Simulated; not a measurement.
# La2O3 (P-3m1):O_i (4-fold void), thermodynamic levels from a 40-atom cell

Wanted: the transition levels of a self-interstitial in La2O3 (P-3m1), from a cell of 40 host atoms with 1 O put in.

Program: an electronic-structure code. Level of theory: place-levels on PBEsol runs: charge-transition levels and formation energies with image-charge correction and potential alignment at the atomic sites. Results are calculated unless marked as measured.

## 1. The starting structure

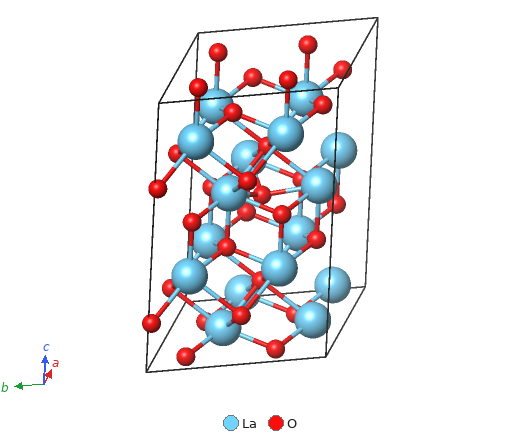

Start, viewed from a free direction; lanthanum blue, oxygen red. Some periodic images of atoms are drawn too.

The cell holds 41 atoms: 16 La and 25 O. Cell: a = 7.812 Å, b = 7.812 Å, c = 12.083 Å, α = 90.0°, β = 90.0°, γ = 120.0°. It derives from La2O3 (space group P-3m1). Nearest the centre at fractional (0.486, 0.014, 0.322): O41 at 0.00 Å, O30 at 2.15 Å, O24 at 2.16 Å, O14 at 2.16 Å, La1 at 2.17 Å, O34 at 2.45 Å, La21 at 2.45 Å, La11 at 2.45 Å.

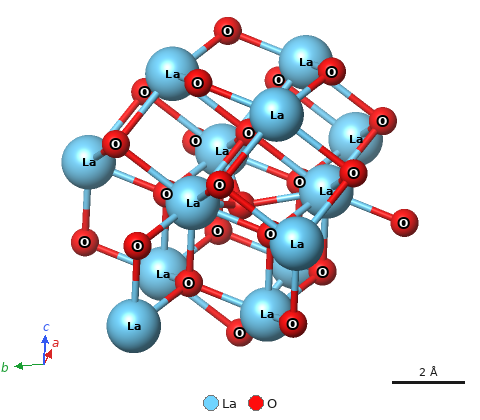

The atoms within 5 Å of the centre.

Known beforehand: the electronic dielectric constant, (4.91, 4.91, 4.84), and the static one, (26.37, 26.37, 27.13), computed on the host (DFPT, PBEsol).

The cell's shortest repeat is 7.8 Å.

## 2. The runs of each charge state

Levels follow from differences of total energies between charge states, each relaxed by itself.

Each atom starts 0.03 Å or so off its site in a random direction: a symmetric start keeps its symmetry, and would miss off-centre moves and Jahn–Teller distortions. Forces are taken at the zone centre alone. The cell holds 2 electrons more than the neutral one, with a uniform background that keeps it neutral on the whole.

One state's input; the others differ in charge, spin, start and seed, and in occupations where the table says so.

The input, qm2.relax/input.yaml:

```yaml
crystal:
  lattice:
    - [7.81171718, -6.0e-08, 0.0]
    - [-3.90585854, 6.76514556, 0.0]
    - [0.0, 0.0, 12.08268196]
  atoms:
    - { symbol: La, position: [0.33333333, 0.16666667, 0.37730121] }
    - { symbol: La, position: [0.16666667, 0.33333333, 0.12269879] }
    - { symbol: O, position: [0.33333333, 0.16666667, 0.17701434] }
    - { symbol: O, position: [0.16666667, 0.33333333, 0.32298566] }
[... 5 atom lines left out ...]
    - { symbol: O, position: [0.0, 0.0, 0.5] }
    - { symbol: La, position: [0.33333333, 0.66666667, 0.37730121] }
    - { symbol: La, position: [0.16666667, 0.83333333, 0.12269879] }
    - { symbol: O, position: [0.33333333, 0.66666667, 0.17701434] }
    - { symbol: O, position: [0.16666667, 0.83333333, 0.32298566] }
[... 2 atom lines left out ...]
    - { symbol: La, position: [0.16666667, 0.83333333, 0.62269879] }
[... 3 atom lines left out ...]
    - { symbol: La, position: [0.83333333, 0.16666667, 0.37730121] }
    - { symbol: La, position: [0.66666667, 0.33333333, 0.12269879] }
    - { symbol: O, position: [0.83333333, 0.16666667, 0.17701434] }
    - { symbol: O, position: [0.66666667, 0.33333333, 0.32298566] }
    - { symbol: O, position: [0.5, 0.0, 0.0] }
[... 1 atom line left out ...]
    - { symbol: La, position: [0.66666667, 0.33333333, 0.62269879] }
[... 2 atom lines left out ...]
    - { symbol: O, position: [0.5, 0.0, 0.5] }
[... 1 atom line left out ...]
    - { symbol: La, position: [0.66666667, 0.83333333, 0.12269879] }
[... 1 atom line left out ...]
    - { symbol: O, position: [0.66666667, 0.83333333, 0.32298566] }
[... 5 atom lines left out ...]
    - { symbol: O, position: [0.5, 0.5, 0.5] }
    - { symbol: O, position: [0.485695, 0.014305, 0.32249] }
  host:
    repeats: [2, 2, 2]
    atoms:
      - { symbol: La, position: [0.66666667, 0.33333333, 0.75460243] }
      - { symbol: La, position: [0.33333333, 0.66666667, 0.24539757] }
      - { symbol: O, position: [0.66666667, 0.33333333, 0.35402868] }
      - { symbol: O, position: [0.33333333, 0.66666667, 0.64597132] }
      - { symbol: O, position: [0.0, 0.0, 0.0] }
total_charge: -2
basis:
  ecutwfc: 420
  xc_grid: 2
hamiltonian:
  xc: pbesol
kpoints:
  mp_grid: { grid: [1, 1, 1] }
scf:
  occupations: { method: fixed }
  max_iter: 60
output:
  forces: true
  charged_corrections:
    epsilon: [4.91, 4.91, 4.84]
    static_epsilon: [26.37, 26.37, 27.13]
    defect_position: [0.485695, 0.014305, 0.32249]
relax:
  f_tol: 0.02
  max_steps: 80
  random_displacement: { amplitude: 0.03, seed: 4729 }
checkpoint:
  write: "../qm2.relax.run"
  compress: false
  write_wavefunctions: true
  write_every: 100000
```

On the command line:

```console
dft run input.yaml --threads 4 --pin off --max-ram 6594MiB --backend cpu --events-out ev --progress --plain --runs-dir out
```

The relaxed structure is kept and the sampling changed to a 2×2×2 shifted mesh.

The run of this state that the levels use, under PBEsol:

The input, qm2.point/input.yaml:

```yaml
crystal:
  checkpoint: "../qm2.relax.run"
  host: checkpoint
total_charge: -2
basis:
  ecutwfc: 420
  xc_grid: 2
hamiltonian:
  xc: pbesol
kpoints:
  mp_grid: { grid: [2, 2, 2], shift: [0.5, 0.5, 0.5] }
scf:
  occupations: { method: fermi_dirac, width: 0.01 }
  max_iter: 60
output:
  forces: true
  eigenvalues: true
  charged_corrections:
    epsilon: [4.91, 4.91, 4.84]
    static_epsilon: [26.37, 26.37, 27.13]
    defect_position: [0.485695, 0.014305, 0.32249]
  eigenstates: { localisation: true }
  populations: true
checkpoint:
  read: "../qm2.relax.run"
  write: "../qm2.point.run"
  compress: false
  write_wavefunctions: false
  write_every: 100000
```

Relaxations under PBEsol at the zone centre alone; times on 4 threads of Arm Neoverse V1, shared host:

```csv
charge,moment (μB),occupations,outcome,steps,largest displacement against the far atoms (Å),time
−2,0,fixed,converged,7,0.87,27 s
−2,2,fixed,converged,14,0.76,2.1 min
−1,1,fixed,converged,16,0.88,2.2 min
0,0,fixed,not converged,-,-,13 s
0,0,fermi-dirac,converged,12,0.79,53 s
0,2,fixed,converged,10,0.89,82 s
+1,1,fixed,not converged,-,-,39 s
+1,1,fermi-dirac,converged,18,0.78,3.5 min
```

Single points under PBEsol at a 2×2×2 shifted mesh; times on 4 threads of Arm Neoverse V1, shared host:

```csv
charge,moment (μB),occupations,outcome,time
−2,0,fermi-dirac,converged,60 s
−2,2,fermi-dirac,converged,2.4 min
−1,1,fermi-dirac,converged,2.3 min
0,0,fermi-dirac,converged,75 s
0,2,fermi-dirac,converged,2.4 min
+1,1,fermi-dirac,converged,2.5 min
```

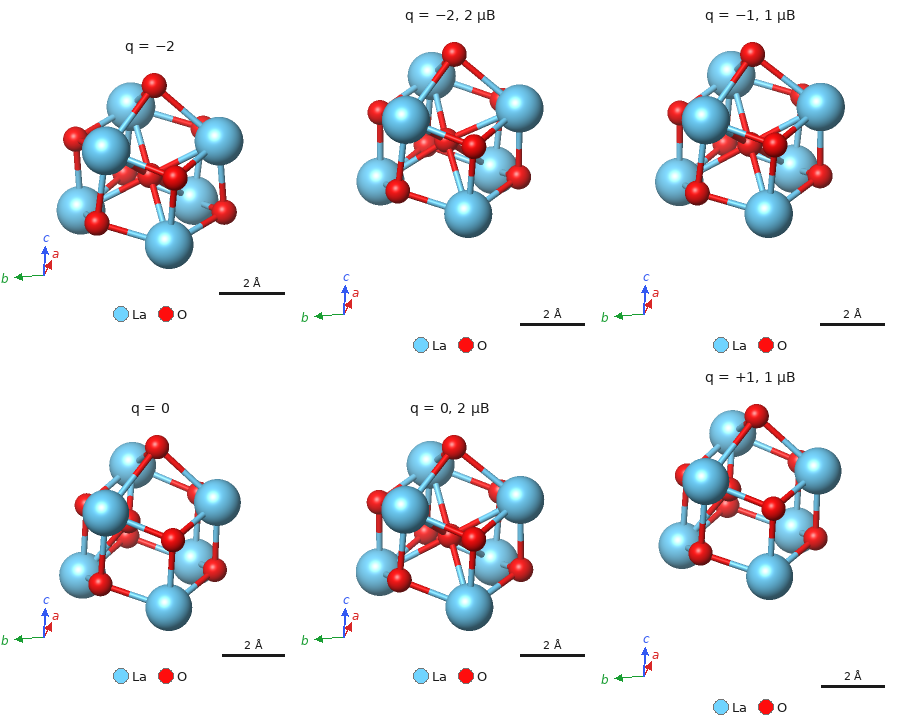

The structures near the centre after relaxation with PBEsol, by charge.

Distances (Å) from O41 to the nearest atoms after relaxation with PBEsol:

```csv
charge,moment (μB),1.,2.,3.,4.,5.,6.
−2,0,La 2.57,La 2.57,La 2.57,O 2.57,O 2.57,O 2.58
−2,2,O 2.28,La 2.49,O 2.55,O 2.56,La 2.56,O 2.58
−1,1,O 2.41,O 2.41,O 2.59,O 2.59,O 2.59,O 2.59
0,0,O 1.46,La 2.37,La 2.37,La 2.53,O 2.57,O 2.57
0,2,O 2.49,O 2.49,O 2.49,O 2.49,O 2.49,O 2.49
+1,1,O 1.44,La 2.37,La 2.37,O 2.57,O 2.58,La 2.61
```

## 3. Placing the levels, PBEsol

A charged cell interacts with its images and the background, and its potential has another zero than the host's. place-levels removes the first by a point-charge model, screened by the static dielectric constant since the ions have relaxed around the charge, and the second by comparing potentials at atoms far from the defect.

The host is a run of the defect-free crystal in the same cutoffs, grids and k-points, so that basis and sampling errors cancel in part in the differences. The host is run in a cell of 10 atoms on a matching mesh. Its band edges are searched through the zone by a band path, so the gap is smaller than, or equal to, that on the mesh. Chemical potentials are energies per atom of O (O2 molecule), run with the same functional and cutoff.

The input, levels.point.yaml:

```yaml
host:
  run: host.point.run
states: [qm2.point.run, qm2_M2.point.run, qm1_M1.point.run, q0.point.run, q0_M2.point.run, qp1_M1.point.run]
geometry_from:
  qm2.point.run: qm2.relax.run
  qm2_M2.point.run: qm2_M2.relax.run
  qm1_M1.point.run: qm1_M1.relax.run
  q0.point.run: q0.relax_smeared.run
  q0_M2.point.run: q0_M2.relax.run
  qp1_M1.point.run: qp1_M1.relax_smeared.run
  host.point.run: host.relax.run
chemical_potentials:
  O:
    energy: -558.282649
    dataset: "<sha256 of the dataset>"
```

On the command line:

```console
dft place-levels levels.point.yaml -- --threads 4 --pin off --max-ram 6594MiB
```

Numbers of over 12 decimals in the logs are rounded to 6 here.

The program printed:

```text
[... repeated set-up lines and file paths are left out, and long positions are rounded to six places ...]
(+1/0) 0.012 eV above the valence edge, 3.746 eV under the conduction edge
(0/-1) 1.267 eV above the valence edge, 2.492 eV under the conduction edge; not on the lower envelope
(-1/-2) 0.852 eV above the valence edge, 2.907 eV under the conduction edge; not on the lower envelope
(0/-2) 1.059 eV above the valence edge, 2.699 eV under the conduction edge: charges between them are lowest nowhere
formation energy of charge +1: +0.966 eV with the Fermi level at the valence edge
formation energy of charge 0: +0.978 eV with the Fermi level at the valence edge
formation energy of charge -1: +2.245 eV with the Fermi level at the valence edge
formation energy of charge -2: +3.097 eV with the Fermi level at the valence edge
  edges by pbesol, gap 3.759 eV; the host is sampled to repeats of 15.62 Å
  the defect's cells are sampled to repeats of 15.62 Å, like sampling
  charge +1: -112684.9822 eV with its correction of +0.182 eV, at epsilon [26.37, 26.37, 27.13], aligned at sites: +0.1005 eV, mean over 27 atomic sites at or beyond 3.91 Å from the defect at [0.4857, 0.0143, 0.3225], with +0.000000 for the charge's moments [...]
  charge 0: +0.000 eV for its dipole among its images, +0.936 omitted
  charge -1: -112663.9139 eV with its correction of -0.128 eV, at epsilon [26.37, 26.37, 27.13], aligned at sites: +0.2095 eV, mean over 27 atomic sites at or beyond 3.91 Å from the defect at [0.4857, 0.0143, 0.3225], with +0.002462 for the charge's moments [...]
  charge -2: -112653.1671 eV with its correction of -0.196 eV, at epsilon [26.37, 26.37, 27.13], aligned at sites: +0.2614 eV, mean over 27 atomic sites at or beyond 3.91 Å from the defect at [0.4857, 0.0143, 0.3225], with -0.000162 for the charge's moments [...]
  charge 0: states[4] (q0_M2.point.run) stands 0.811 eV higher, with a moment of 2.00 μB against 0.00
  charge -2: states[1] (qm2_M2.point.run) stands 3.144 eV higher, with a moment of 2.00 μB against 0.00
  states[1] (qm2_M2.point.run): levels filled in part (TS 0.003 eV): its energy is of no whole electron's
  of states[5] (qp1_M1.point.run): how wide its charge is, is not read beside other atoms or cores, and a band state would take no correction. [...]
  of states[3] (q0.point.run): the far atoms show a dipole or second moment of the defect's charge, for which the correction takes or leaves out 0.936 eV: further moments aren't read, and the relaxed atoms' own pattern can pass for one, so compare a larger [...]
  of states[2] (qm1_M1.point.run): how wide its charge is, is not read beside other atoms or cores, and a band state would take no correction. [...]
  of states[0] (qm2.point.run): how wide its charge is, is not read beside other atoms or cores, and a band state would take no correction. [...]
  of states[4] (q0_M2.point.run): its alignment with the host at atomic sites is doubtful: the mean over the far sites moves by +0.0533 eV from their farther parts to their nearer, more than 0.05 eV. [...]
  of states[1] (qm2_M2.point.run): how wide its charge is, is not read beside other atoms or cores, and a band state would take no correction. [...]
```

Run time: 0.36 s. Hardware: 4 threads of Arm Neoverse V1, shared host.

Levels between the charges placed, in eV above the valence top:

```csv
,gap (eV),(+1/0),(0/−1),(−1/−2)
PBEsol,3.76,0.01,1.27,0.85
```

Corrections by state:

```csv
charge,moment (μB),image terms and alignment (eV),band filling (eV),ε used,"over the lowest of its charge, as the program ranks them, band filling apart (eV)"
+1,1.0,0.182,-,"principal values (26.37, 26.37, 27.13)",0.000
0,0.0,0.000,-,-,0.000
−1,1.0,-0.128,-,"principal values (26.37, 26.37, 27.13)",0.000
−2,0.0,-0.196,-,"principal values (26.37, 26.37, 27.13)",0.000
0,2.0,0.000,-,-,0.811
−2,2.0,-0.194,-,"principal values (26.37, 26.37, 27.13)",3.144
```

From the program's caveats on the states, each cut to its opening words:

- charge +1 (1 μB), −1 (1 μB), −2, −2 (2 μB): how wide its charge is, is not read beside other atoms or cores, and a band state would take no correction
- charge +1 (1 μB): the host's ions (past the first shell or, of a walk that freed a part, those that it held) aren't shown at rest: they stand up to 0.173 Å off their sites, 0.62 [...]
- charge +1 (1 μB): its sublattices stand up to 0.0245 Å off the host's, which by the two runs' forces adds about +0.01 eV to its energy against the host's, and moves the band [...]
- charge +1 (1 μB): its displacements don't fall off away from the defect: farther atoms stand 0.066 Å off the host's places
- charge 0: the far atoms show a dipole or second moment of the defect's charge, for which the correction takes or leaves out 0.936 eV: further moments aren't read, and [...]
- charge 0: its sublattices stand up to 0.0180 Å off the host's, which by the two runs' forces adds about -0.02 eV to its energy against the host's, and moves the band [...]
- charge 0: its displacements don't fall off away from the defect: farther atoms stand 0.056 Å off the host's places
- charge −1 (1 μB): the host's ions (past the first shell or, of a walk that freed a part, those that it held) aren't shown at rest: they stand up to 0.185 Å off their sites, 1.35 [...]
- charge −1 (1 μB): the far atoms show a dipole or second moment of the defect's charge, for which the correction takes or leaves out 0.267 eV: further moments aren't read, and [...]
- charge −1 (1 μB): its sublattices stand up to 0.0260 Å off the host's, which by the two runs' forces adds about -0.07 eV to its energy against the host's, and moves the band [...]
- charge −1 (1 μB): its displacements don't fall off away from the defect: farther atoms stand 0.07 Å off the host's places
- charge −2: its alignment with the host at atomic sites is doubtful: the mean over the far sites moves by +0.0691 eV from their farther parts to their nearer, more than [...]
- charge −2: the host's ions (past the first shell or, of a walk that freed a part, those that it held) aren't shown at rest: they stand up to 0.181 Å off their sites, 1.09 [...]
- charge −2: the far atoms show a dipole or second moment of the defect's charge, for which the correction takes or leaves out 2.014 eV: further moments aren't read, and [...]

Chemical potentials of the elements' reference phases, run alike. Formation energies (elemental references), with the Fermi level at the valence top and at the conduction bottom (gap 3.76 eV):

```csv
charge,at valence top (eV),at conduction bottom (eV),correction included (eV)
+1,0.97,4.72,0.18
0,0.98,0.98,0.00
−1,2.24,-1.51,-0.13
−2,3.10,-4.42,-0.20
```

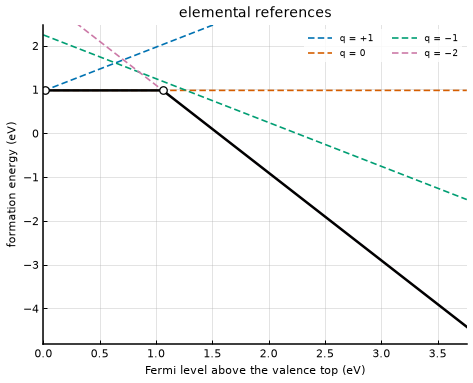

Formation energy against Fermi level; the thick line follows the lowest charge state and circles mark the transition levels.

The lowest state changes at 0.01 eV (+1/0) and 1.06 eV (0/−2) above the valence top. The step 0/−2 skips a computed charge state: negative-U behaviour.

## 4. A changed set-up

The levels are placed again with one choice changed, to see how much they rest on it.

levels.try0.yaml is levels.point.yaml with these lines changed:

```diff
+epsilon: 500.0
+static_epsilon: 500.0
```

On the command line:

```console
dft place-levels levels.try0.yaml -- --threads 4 --pin off --max-ram 6594MiB
```

The program printed:

```text
(+1/0) 0.056 eV above the valence edge, 3.703 eV under the conduction edge
[...]
formation energy of charge +1: +0.922 eV with the Fermi level at the valence edge
formation energy of charge 0: +0.978 eV with the Fermi level at the valence edge
formation energy of charge -1: +2.197 eV with the Fermi level at the valence edge
formation energy of charge -2: +2.902 eV with the Fermi level at the valence edge
  edges by pbesol, gap 3.759 eV; the host is sampled to repeats of 15.62 Å
[... the lines on each state left out ...]
```

The job ended after 0.35 s (4 threads of Arm Neoverse V1, shared host).

The change: a very large dielectric constant, which removes the point-charge term and changes the alignment.

Levels in eV above the valence top; the changed ones are not the defect's:

```csv
,gap (eV),(+1/0),(0/−1),(−1/−2)
changed,3.76,0.06,1.22,0.71
as set up,3.76,0.01,1.27,0.85
```

The largest shift is 0.15 eV.

## 5. Outcome

```
gap of the host                                                             : 3.76 eV (PBEsol)
level (plus 1/0)                                                            : 0.01 eV above the valence top
level (0/minus 1)                                                           : 1.27 eV above the valence top, not a change between lowest states
level (minus 1/minus 2)                                                     : 0.85 eV above the valence top, not a change between lowest states
level (0/minus 2)                                                           : 1.06 eV above the valence top
lowest of the charges placed, just above the valence top (0.02 eV)          : 0
lowest of the charges placed, just below the conduction bottom (0.02 eV)    : −2
lowest formation energy at mid-gap of the charges run, elemental references : -0.66 eV
```

In words: Of the charges placed (−2, −1, 0 and +1), the lowest changes at 1.06 eV (0/−2) above the valence top, in a gap of 3.76 eV. (0/−2) passes over charge −1, which lies 0.21 eV above the two there; a lower structure or spin state of it, if missed, would change that. (+1/0) lies 0.01 eV from a band edge, less than the doubt on such levels. Charges below −2 were not placed, so these runs say nothing of levels that involve them. States placed: +1 at 1 μB; 0 at 0 μB and 2 μB; −1 at 1 μB; −2 at 0 μB and 2 μB. Other spin states or structures, where not listed, weren't placed. At charge −2, −1 and 0 the atom put in ends up to 0.9 Å from its starting place, so the name tells the start alone and the levels can join different sites. The program doubts the alignment of potentials for at least one state, a sign that the cell is small. Limits: the images are only 7.8 Å apart; PBEsol makes the gap too small and tends to spread out bound carriers; where a gas molecule sets a chemical potential or the host's formation energy, its binding is uncorrected; spin–orbit coupling, which can matter with heavy atoms, is left out; force components of up to 0.43 eV/Å remain in a run at the final settings.

[Logs are printed without paths, hosts, clocks, repeated set-up lines and the standing remarks that a program may print on its own settings, such as how far it seeks lower states.]

[Hosts, paths, dates, database ids (printed as entryN), source tags and the programs' standing remarks are cut or masked in the printed files.]

[Where a table of states has a column of steps, it counts the stored structures, which are thinned; the runs took as many ionic steps or more.]

[A defect's name tells the site on which it was built; relaxed atoms can leave that site.]

[For some hosts the program warned that the k-mesh of the response run may be too coarse for force constants and the static dielectric constant; such warnings are not shown here.]
